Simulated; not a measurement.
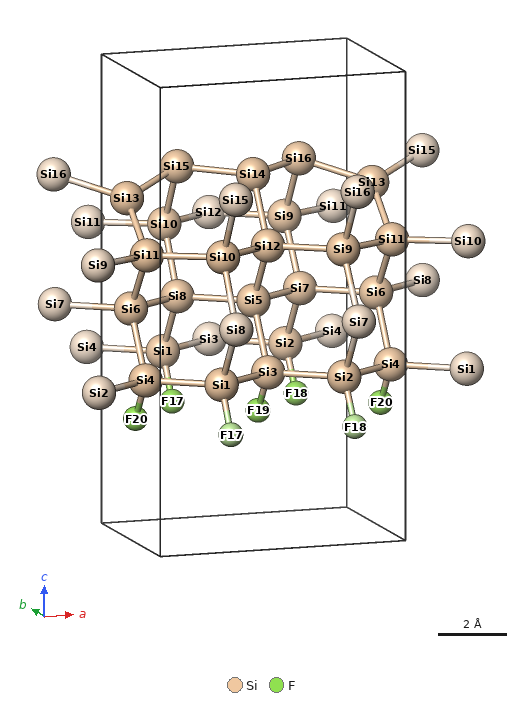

Fig. 1: The structure as given in the input (ball-and-stick view of the cell of the calculation, with the vacuum cut short, seen slightly off an axis; neighbours outside the cell are drawn fainter; atoms are numbered from 1 in the order of the input). Near neighbours in the crystal (not all of them lie inside the picture): Si has 1 F at 1.62 Å and 3 Si at 2.35 Å; Si has 4 Si at 2.30 to 2.39 Å; Si has 3 Si at 2.30 to 2.36 Å; F has 1 Si at 1.62 Å.

**Run report: Si$_{4}$F, single-point calculation**

System: Si$_{4}$F (slab, 20 atoms in the cell).
Method: DFT PBE+D3(BJ), scalar-relativistic, plane waves, PAW, no spin polarisation.

The structure derives from an entry of the Crystallography Open Database. It belongs to a series of runs on one base structure; here: the slab at its places in the relaxed adsorbed structure. Figures and captions count atoms from 1; the log counts them from 0 in places.

## Output
```
Engine: dft, x86_64-unknown-linux-gnu
Pseudopotentials: kind: paw
Pseudopotential: Si, paw, valence charge 4, recommended cutoff 420 eV (normal), Si.paw
Pseudopotential: F, paw, valence charge 7, recommended cutoff 420 eV (normal), F.paw
Functional definition: PBE
  parameter kappa = 0.804
  parameter beta = 0.06672455060314922
  exchange = pbe_x(kappa = kappa, mu = beta*pi^2/3)
  correlation = pbe_c(beta = beta)
Crystal: 20 atoms, lattice volume = 1042.387 Å³
Basis set: ecut = 420 eV, 20305 PW (Γ), exchange–correlation on 108×80×360 points (8 copies of the dense FFT grid, shifted against one another)
Bands: 66, of which v1, the nominal top of the filled ones, is band 46 counted from 1 (45 counted from 0)
Symmetry: 2 space group operations
Space group: Pm (ITA 6), of the structure as read, at distance tolerance 1.0e-4 Å
k-points: 4 of 6 (time reversal used)
Non-local potential: Si, projectors of the file, l = 0: 2, l = 1: 2, l = 2: 2
Non-local potential: F, projectors of the file, l = 0: 2, l = 1: 2, l = 2: 1
PAW form: soft (Blöchl's): semilocal exchange-correlation on the pseudo side does not see the compensation charge
PAW one-centre angular grid: Si, 110 points (default); XC on 64 Gauss nodes
PAW one-centre angular grid: F, 110 points (default); XC on 64 Gauss nodes
Initial density: superposition of atomic densities (neutral atoms: chi_scale 0, normalization atom), corrected by the library's trained network
Initial wavefunctions: pseudopotential atomic-orbital guess
Functional: x = pbe(κ = 0.804, μ = 0.2195149727645171), c = pbe(β = 0.06672455060314922)
SCF iter   1: F=—  HF=-13408.485887 eV  |F-HF|=—  |Δ(HF+E_count)|=         —  Δρ=3.86e-3  dr2=4.73e-1  ethr=1.77e-3  p=0.175 e·Å  D=3.03e-2 V/Å  ΔV_dip=-0.76 eV  dr2_dipole=5.23e-2  V_vac-E_F(+/−)=5.03/5.79 eV  ⟨swp⟩=8.2  Hψ=1485  notcnv=0  defer=24
efield: sawtooth ramp at fractional position 0.9414 (placed from the atoms, in the widest stretch of the axis that holds none; the zero of the levels goes with the place), width 0.0400; the density the first Hamiltonian is built on has a dipole p = 0.175 e·Å; the dipole correction subtracts the counter field D = 3.03e-2 V/Å, which shifts the + side's vacuum level by -0.76 eV against the − side's; the planar-averaged density in the ramp window peaks in size at 1.2e-6 e/Å³
preconditioner: auto → LDOS  [insulator: Δε(μ)=0.059 eV  Ē_g=8.235 eV  σ=0.050 eV  W_gap=0.56  n_scr=112 (ndim 8)  ℏωp=10.5 eV  f_vac=0.590  D(μ)=8.83/eV (n_scr^D=28)  ε∞_Penn≈2.6  β→1.0]
SCF iter   2: F=—  HF=-13408.440495 eV  |F-HF|=—  |Δ(HF+E_count)|=   4.54e-2  Δρ=2.96e-3  dr2=1.62e-1  ethr=5.14e-4  p=0.371 e·Å  D=6.44e-2 V/Å  ΔV_dip=-1.61 eV  dr2_dipole=1.91e-2  V_vac-E_F(+/−)=5.01/6.62 eV  ⟨swp⟩=3.2  Hψ=490  notcnv=0  defer=53
SCF iter   3: F=—  HF=-13408.414303 eV  |F-HF|=—  |Δ(HF+E_count)|=   2.62e-2  Δρ=1.34e-3  dr2=4.35e-2  ethr=1.76e-4  p=0.293 e·Å  D=5.08e-2 V/Å  ΔV_dip=-1.27 eV  dr2_dipole=1.04e-3  V_vac-E_F(+/−)=5.05/6.32 eV  ⟨swp⟩=3.0  Hψ=403  notcnv=0  defer=53
SCF iter   4: F=—  HF=-13408.409212 eV  |F-HF|=—  |Δ(HF+E_count)|=   5.09e-3  Δρ=4.70e-4  dr2=5.50e-3  ethr=4.73e-5  p=0.301 e·Å  D=5.23e-2 V/Å  ΔV_dip=-1.31 eV  dr2_dipole=8.05e-6  V_vac-E_F(+/−)=5.05/6.36 eV  ⟨swp⟩=2.5  Hψ=495  notcnv=0  defer=47
SCF iter   5: F=—  HF=-13408.408726 eV  |F-HF|=—  |Δ(HF+E_count)|=   4.86e-4  Δρ=2.10e-4  dr2=7.76e-4  ethr=5.97e-6  p=0.308 e·Å  D=5.35e-2 V/Å  ΔV_dip=-1.34 eV  dr2_dipole=1.54e-4  V_vac-E_F(+/−)=5.05/6.39 eV  ⟨swp⟩=2.0  Hψ=375  notcnv=0  defer=47
SCF iter   6: F=—  HF=-13408.408708 eV  |F-HF|=—  |Δ(HF+E_count)|=   1.77e-5  Δρ=7.99e-5  dr2=1.87e-4  ethr=8.44e-7  p=0.307 e·Å  D=5.33e-2 V/Å  ΔV_dip=-1.34 eV  dr2_dipole=4.76e-5  V_vac-E_F(+/−)=5.05/6.39 eV  ⟨swp⟩=2.0  Hψ=364  notcnv=0  defer=47
SCF iter   7: F=—  HF=-13408.408709 eV  |F-HF|=—  |Δ(HF+E_count)|=   7.19e-7  Δρ=2.48e-5  dr2=1.80e-5  ethr=2.03e-7  p=0.305 e·Å  D=5.30e-2 V/Å  ΔV_dip=-1.33 eV  dr2_dipole=1.40e-6  V_vac-E_F(+/−)=5.05/6.38 eV  ⟨swp⟩=2.2  Hψ=358  notcnv=0  defer=47
SCF iter   8: F=—  HF=-13408.408784 eV  |F-HF|=—  |Δ(HF+E_count)|=   7.47e-5  Δρ=9.66e-6  dr2=4.02e-6  ethr=1.96e-8  p=0.305 e·Å  D=5.30e-2 V/Å  ΔV_dip=-1.33 eV  dr2_dipole=8.11e-7  V_vac-E_F(+/−)=5.05/6.38 eV  ⟨swp⟩=2.5  Hψ=379  notcnv=0  defer=47
SCF iter   9: F=—  HF=-13408.408785 eV  |F-HF|=—  |Δ(HF+E_count)|=   7.52e-7  Δρ=3.41e-6  dr2=3.25e-7  ethr=4.37e-9  p=0.305 e·Å  D=5.30e-2 V/Å  ΔV_dip=-1.33 eV  dr2_dipole=3.97e-8  V_vac-E_F(+/−)=5.05/6.38 eV  ⟨swp⟩=2.8  Hψ=368  notcnv=0  defer=47
SCF iter  10: F=-13408.408785 eV  HF=-13408.408785 eV  |F-HF|=9.87e-8  |Δ(HF+E_count)|=   1.42e-7  Δρ=1.35e-6  dr2=1.93e-8  ethr=1.09e-10  p=0.305 e·Å  D=5.30e-2 V/Å  ΔV_dip=-1.33 eV  dr2_dipole=4.20e-11  V_vac-E_F(+/−)=5.05/6.38 eV  ⟨swp⟩=18.0  Hψ=1783  notcnv=0
SCF 1 converged in 10 iterations: F = -13408.408785 eV  dr2 = 1.93e-8
  greatest PAW one-centre occupation: 0.933 electrons in one spin orbital (limit 2), on the F atom at site 19 (counted from 0), in its partial waves of l = 0
```

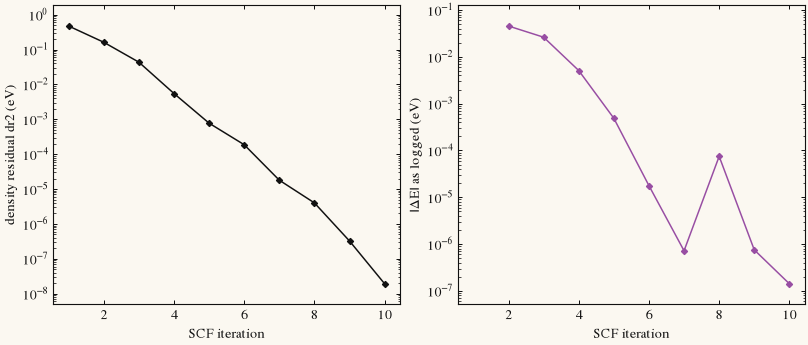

Fig. 2: Convergence of the self-consistent field: density residual dr2 and size of the energy change against the SCF iteration. The residual falls at every step.

```
SCF converged after 10 iterations
Free energy (F): -13408.408785 eV
Harris-Foulkes:  -13408.408785 eV  (|F-HF|=9.87e-8)
Internal energy: -13408.397801 eV  (E = F + TS)
E sigma→0 (E₀):  -13408.403293 eV
Entropy (-TS):   -0.010984 eV (-0.549 meV/atom)
Fermi energy:    -1.752069 eV
Dipole field:    D = 0.052959 V/Å  (p = 0.305078 e·Å, saw-weighted, corrected)
Work function:   Φ+ = 5.0539 eV   Φ− = 6.3819 eV
Levels:          The Fermi level and band energies are counted from a zero that moves with the ramp; work functions are not
--- Per-component energies (eV) ---
  E_band       = -783.848491
  E_kinetic    = 1471.223962
  E_local      = -34960.762344  (includes V_loc(G=0)·N_el)
  E_nonlocal   = 707.368360
  E_hartree    = 16724.219384
  E_xc         = -1197.817854
  E_vxc        = -1150.669643  (∫ρ·V_xc dr)
  E_paw        = -9005.400584  (= ΣΔE_a)
  E_vpaw       = -302.730604  (= ΣTr[D̂ρ^β])
  E_aug_tail   = 0.008371  (compensation charges beyond the density's cutoff)
  E_efield     = 0.008078  (sawtooth field / dipole correction)
  E_vefield    = 3.271201  (∫n·V_field dr)
  E_ewald      = 12856.991384
  E_disp       = -4.236559  (pairwise vdW)
  E_smearing   = -0.010984  (= −TS)
  E_closure    = 0.000000  (closes the sum)
  Σ components = -13408.408785   (vs F -13408.408785, Δ=0.00e0)
--- Forces (eV/Å), atoms counted from 1 ---
  atom   1  Si    -0.01730025     0.00368096    -0.05598117
  atom   2  Si     0.01730025     0.00368096    -0.05598117
  atom   3  Si     0.00000000    -0.08732981    -0.03860659
  atom   4  Si     0.00000000    -0.06333335    -0.04551734
  atom   5  Si     0.00000000     0.06027737    -0.14314850
  atom   6  Si     0.00000000    -0.11538187     0.14609763
  atom   7  Si    -0.07655739     0.12584413     0.05778566
  atom   8  Si     0.07655739     0.12584413     0.05778566
  atom   9  Si    -0.10482381    -0.10116680    -0.13755639
  atom  10  Si     0.10482381    -0.10116680    -0.13755639
  atom  11  Si     0.00000000    -0.00067923     0.09709278
  atom  12  Si     0.00000000    -0.18592317     0.35000942
  atom  13  Si     0.00000000     0.13387100    -0.04324746
  atom  14  Si     0.00000000     0.41530161    -0.75841301
  atom  15  Si     0.15567657    -0.11327595     0.37939965
  atom  16  Si    -0.15567657    -0.11327595     0.37939965
  atom  17  F      0.01040095     0.01787813    -0.02127472
  atom  18  F     -0.01040095     0.01787813    -0.02127472
  atom  19  F      0.00000000    -0.01714670    -0.01710442
  atom  20  F      0.00000000    -0.00558254     0.00808758
  max |Σ_I F_I| component: 5.75e-6 eV/Å
--- Band table (eV) ---
  k-point 0: bands = ["-26.2863", "-26.2205", "-26.1779", "-26.1363", "-13.3858", "-12.1856", "-11.4013", "-11.2931", "-10.7851", "-10.3271", "-10.2778", "-9.8207", "-9.4744", "-9.0508", "-9.0284", "-8.7282", "-7.8617", "-7.8145", "-7.7784", "-7.5891", "-7.5262", "-7.4981", "-7.1944", "-7.1325", "-7.0095", "-6.9745", "-6.5923", "-6.4911", "-6.2496", "-6.2403", "-5.4148", "-5.1843", "-5.0133", "-4.9738", "-4.4699", "-4.3368", "-4.3252", "-4.1274", "-3.7447", "-3.6543", "-3.2901", "-3.2374", "-2.3598", "-2.0883", "-1.9777", "-1.9659", "-1.7304", "-0.8373", "-0.6253", "-0.3096", "-0.0378", "0.0955", "0.2781", "0.3776", "0.7993", "1.1341", "1.1911", "1.2941", "1.3291", "1.5379", "1.5491", "2.5477", "2.6584", "2.6733", "2.8963", "2.9305"]
  k-point 1: bands = ["-26.2609", "-26.2203", "-26.1777", "-26.1623", "-12.9187", "-11.8574", "-11.5773", "-11.1993", "-11.1067", "-11.0458", "-10.2142", "-10.1885", "-9.2566", "-9.1151", "-9.1035", "-8.5315", "-8.2378", "-8.2338", "-7.7217", "-7.6952", "-7.6698", "-7.3388", "-7.0546", "-7.0433", "-6.9983", "-6.9410", "-6.7528", "-6.5714", "-6.4960", "-6.4938", "-5.6701", "-4.8711", "-4.7344", "-4.5400", "-4.3111", "-4.0712", "-3.8965", "-3.7574", "-3.5840", "-3.3756", "-3.3626", "-3.0783", "-2.7549", "-2.3634", "-1.9179", "-1.7935", "-1.6742", "-1.0178", "-0.2728", "0.2230", "0.3968", "0.4492", "0.6090", "0.6583", "0.7682", "1.0063", "1.0426", "1.7241", "2.0829", "2.1474", "2.2651", "2.3329", "2.3840", "2.6934", "2.7637", "2.9748"]
  k-point 2: bands = ["-26.2631", "-26.2577", "-26.1505", "-26.1498", "-12.9105", "-12.7806", "-11.7094", "-11.6222", "-10.3114", "-10.2908", "-9.7807", "-9.7798", "-9.2786", "-9.2459", "-9.0615", "-9.0344", "-7.7844", "-7.7696", "-7.6781", "-7.5967", "-7.3754", "-7.3751", "-7.3311", "-7.3074", "-6.7212", "-6.7037", "-6.6892", "-6.6744", "-5.8126", "-5.6588", "-5.3778", "-5.3065", "-4.8338", "-4.8137", "-4.6915", "-4.6407", "-4.5065", "-4.4417", "-4.1885", "-4.1866", "-3.4353", "-3.3980", "-3.2893", "-3.2858", "-2.2785", "-2.2479", "-1.1621", "-0.5811", "-0.4202", "-0.2722", "0.1536", "0.3088", "1.2317", "1.4081", "1.6534", "1.7035", "1.7764", "1.8503", "1.9768", "2.2725", "2.2944", "2.4034", "2.5170", "2.7186", "2.7540", "3.0690"]
  k-point 3: bands = ["-26.2456", "-26.2411", "-26.1675", "-26.1672", "-12.4618", "-12.3443", "-11.4068", "-11.3265", "-11.1931", "-11.1404", "-10.5904", "-10.5362", "-9.3171", "-9.3126", "-8.2380", "-8.2131", "-7.8781", "-7.8032", "-7.6312", "-7.6108", "-7.3814", "-7.3753", "-7.0421", "-7.0282", "-6.8018", "-6.7281", "-6.6491", "-6.6199", "-6.3067", "-6.2772", "-5.5429", "-5.5140", "-5.1626", "-5.0892", "-4.8968", "-4.8232", "-4.1734", "-4.1232", "-3.7038", "-3.5981", "-3.3989", "-3.3844", "-3.0378", "-2.9504", "-1.9032", "-1.8195", "-1.5497", "-0.7943", "0.4277", "0.4730", "0.9202", "0.9451", "1.0734", "1.1545", "1.4041", "1.5073", "1.9177", "1.9183", "2.5011", "2.6024", "2.7520", "2.8043", "2.9734", "3.0169", "3.1002", "3.1490"]
```

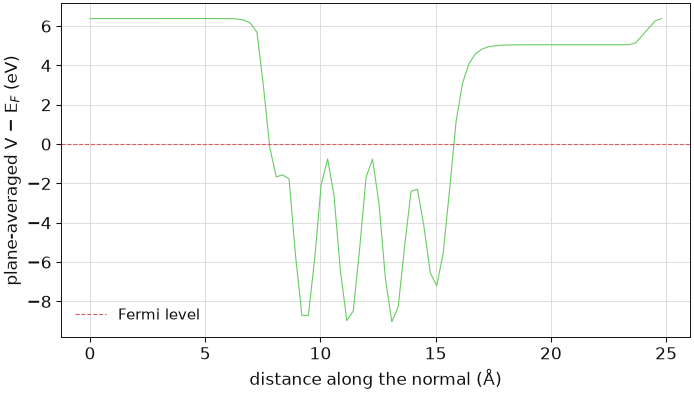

Fig. 3: Plane average of the electrostatic potential energy of an electron across the cell, from the Fermi level. The vacuum level lies 5.05 eV above the Fermi level on the upper side and 6.38 eV on the lower.

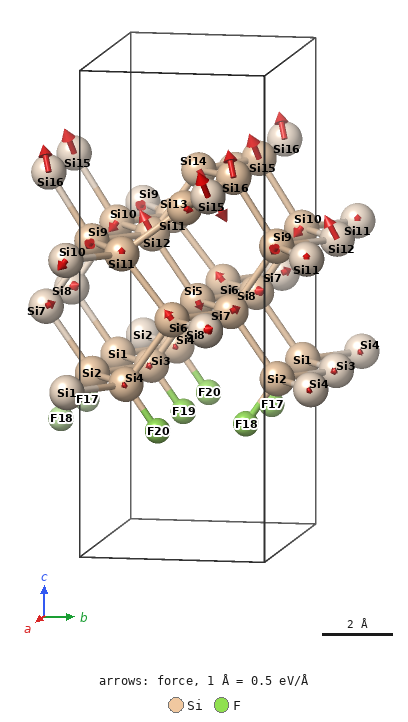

Fig. 4: Forces on the atoms as red arrows (ball-and-stick view of the cell of the calculation, with the vacuum cut short, seen slightly off an axis; neighbours outside the cell are drawn fainter; atoms are numbered from 1 in the order of the input); the smallest are left out. The largest act on Si14 (0.86 eV/Å); Si15, Si16 (0.43 eV/Å); Si12 (0.40 eV/Å). The geometry is not a stationary point of this energy.

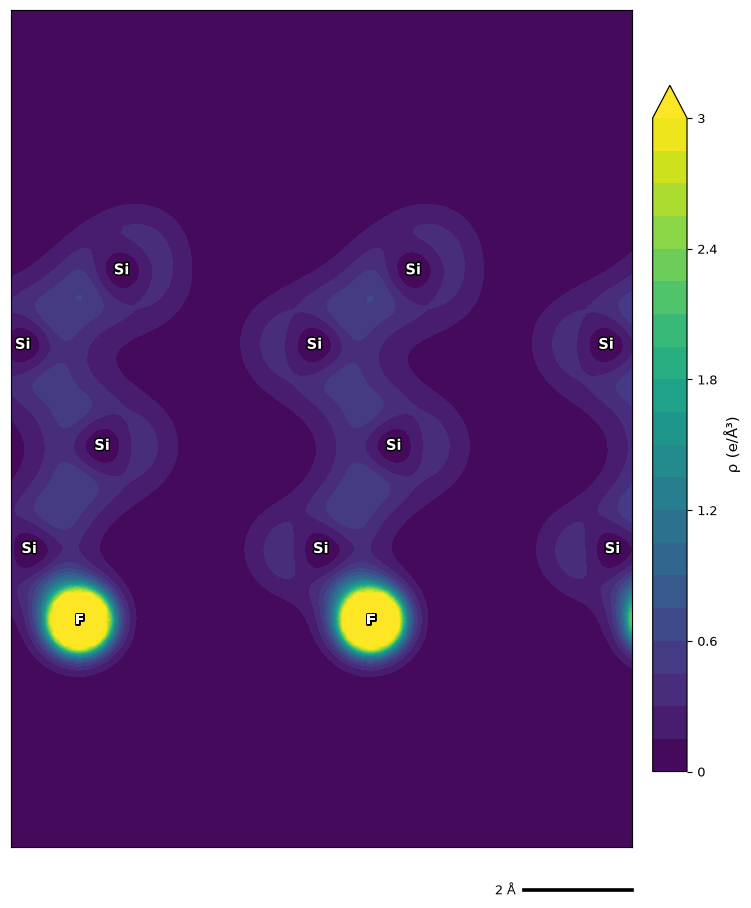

Fig. 5: Valence charge density (pseudo) on the (100) plane of the calculation cell, a cut from vacuum to vacuum. Atoms in the plane: Si and F. Si–F (1.62 Å): ρ at the midpoint is about 1.1 e/Å³. Si–Si (2.30 Å): ρ is about 0.59 e/Å³ halfway, a local maximum along the line. Si–Si (2.35 Å): the density is about 0.58 e/Å³ at the midpoint, a local maximum along the line. Si–Si (2.39 Å): ρ is about 0.52 e/Å³ halfway, a local maximum along the line. The density dies away to nearly zero in the vacuum. The fields are those of the smooth PAW valence density.

The run was set up as follows.

## Input
```yaml
crystal:
  lattice:
    - [7.6671877233, 0.0, 0.0]
    - [0.0, 5.4215204318, 0.0]
    - [0.0, 0.0, 25.0767894882]
  atoms:
    - { symbol: Si, position: [0.25, 0.0, 0.3719135857] }
    - { symbol: Si, position: [0.75, 0.0, 0.3719135857] }
    - { symbol: Si, position: [0.5, 0.25, 0.3719135857] }
    - { symbol: Si, position: [0.0, 0.25, 0.3719135857] }
    - { symbol: Si, position: [0.5, 0.5, 0.4483506803] }
    - { symbol: Si, position: [0.0, 0.5, 0.4483506803] }
    - { symbol: Si, position: [0.75, 0.75, 0.4483506803] }
    - { symbol: Si, position: [0.25, 0.75, 0.4483506803] }
    - { symbol: Si, position: [0.7449422384, -0.0042992104, 0.5254678144] }
    - { symbol: Si, position: [0.2550577616, -0.0042992104, 0.5254678144] }
    - { symbol: Si, position: [0.0, 0.2280463744, 0.523248918] }
    - { symbol: Si, position: [0.5, 0.2548821223, 0.5243597503] }
    - { symbol: Si, position: [0.0, 0.5668191266, 0.5785125203] }
    - { symbol: Si, position: [0.5, 0.5067555998, 0.6001077914] }
    - { symbol: Si, position: [0.2516180571, 0.7636813827, 0.6040520268] }
    - { symbol: Si, position: [0.7483819429, 0.7636813827, 0.6040520268] }
    - { symbol: F, position: [0.2472801837, 0.8306450556, 0.3187182788] }
    - { symbol: F, position: [0.7527198163, 0.8306450556, 0.3187182788] }
    - { symbol: F, position: [0.5, 0.4232201761, 0.3193293362] }
    - { symbol: F, position: [0.0, 0.4216888759, 0.3191112534] }
basis:
  ecutwfc: 420
kpoints:
  mp_grid: { grid: [2, 3, 1] }
hamiltonian:
  xc: pbe
  dispersion: d3bj
scf:
  occupations: { method: gaussian, width: 0.05 }
output:
  forces: true
  eigenvalues: true
  write_density: true
  volumetric_format: npy
efield:
  axis: 3
  dipole_correction: true
  ramp_width: 0.04
```

Command:
```bash
dft run input.yaml --threads 4 --pin off --max-ram 10240MiB --backend cpu --events-out ev --progress --plain --runs-dir out
```

## Results in brief

```json
{"quantity": "outcome", "value": "converged"}
{"quantity": "electrons treated", "value": "92"}
{"quantity": "free energy", "value": "−13408.4088 eV"}
{"quantity": "work function, top face", "value": "5.05 eV"}
{"quantity": "work function, bottom face", "value": "6.38 eV"}
{"quantity": "Fermi energy", "value": "−1.752 eV"}
{"quantity": "gap on the k-point mesh", "value": "0.06 eV"}
{"quantity": "work function (upper face)", "value": "5.05 eV"}
{"quantity": "largest force (length of the vector)", "value": "0.865 eV/Å"}
{"quantity": "hardware", "value": "4 threads of Intel Xeon (Sapphire Rapids), 64 GiB of memory available, shared host"}
{"quantity": "wall time", "value": "6.7 s (CPU time 20 s)"}
{"quantity": "peak memory", "value": "1.5 GiB"}
```
